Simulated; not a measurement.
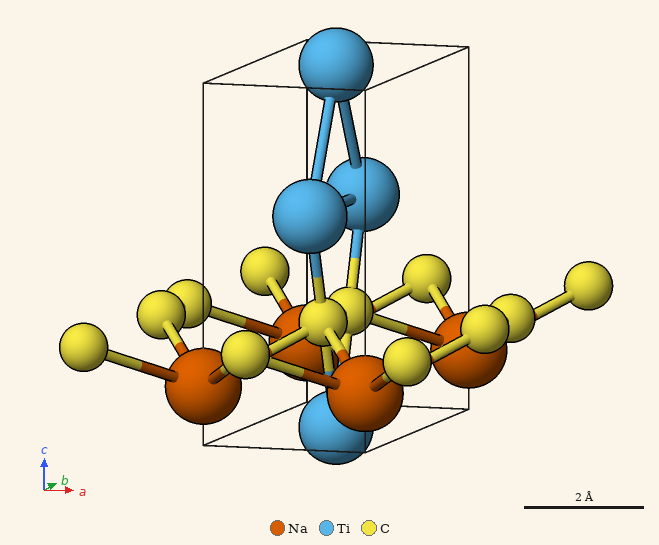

The crystal in a ball-and-stick representation, seen slightly off an axis. The wireframe shows the conventional unit cell. Some neighbours outside the box are added. Cell: a = 2.87 Å, b = 5.61 Å, c = 6.16 Å, α = 90.00°, β = 90.00°, γ = 90.00°.

The initial geometry was a structure type filled with these elements by a generator (whether the compound takes this form wasn't checked). Earlier steps of the study may have refined or changed the cell and positions. The program was used for an electronic-structure calculation on it.

Q: What structure is drawn here?

A: The formula is NaTi3C2. The space group is Pmm2 (No. 25); the lattice is primitive orthorhombic. Content of the cell: 1 Na, 3 Ti, 2 C (Z = 1). Na bonds to four C at about 2.7 Å. Each C atom is coordinated by two Na, two Ti and one C (about 2.7 Å to Na, 2.0 Å to Ti, 1.4 Å to C). Ti takes two kinds of site: 2h with five Ti and one C (about 2.8 to 2.9 Å to Ti, 2.0 Å to C); 1d with four Ti and two C (about 2.8 to 2.9 Å to Ti, 2.0 Å to C). The bonds build a three-dimensional framework.

Theory: DFT PBE, scalar-relativistic, plane waves, PAW. Numerical settings: E_cut = 420 eV, k-point mesh 14×8×6, Gaussian smearing of 0.1 eV, no spin polarisation.

Q: How large a gap does the method give, if there is one?

A: A metal: bands cross the Fermi level.

Q: Predict the Bader charges.

A: Na +0.78 e; Ti +0.30 to +0.51 e; C -0.95 e.

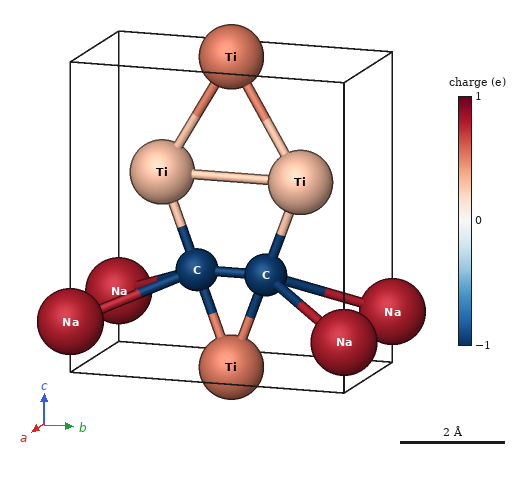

The atoms coloured by those charges. The run's cell of 6 atoms is drawn.

Q: Is the structure in equilibrium?

A: Yes. All forces vanish to within 0.01 eV/Å. The pressure is 0.0 GPa, close to zero.
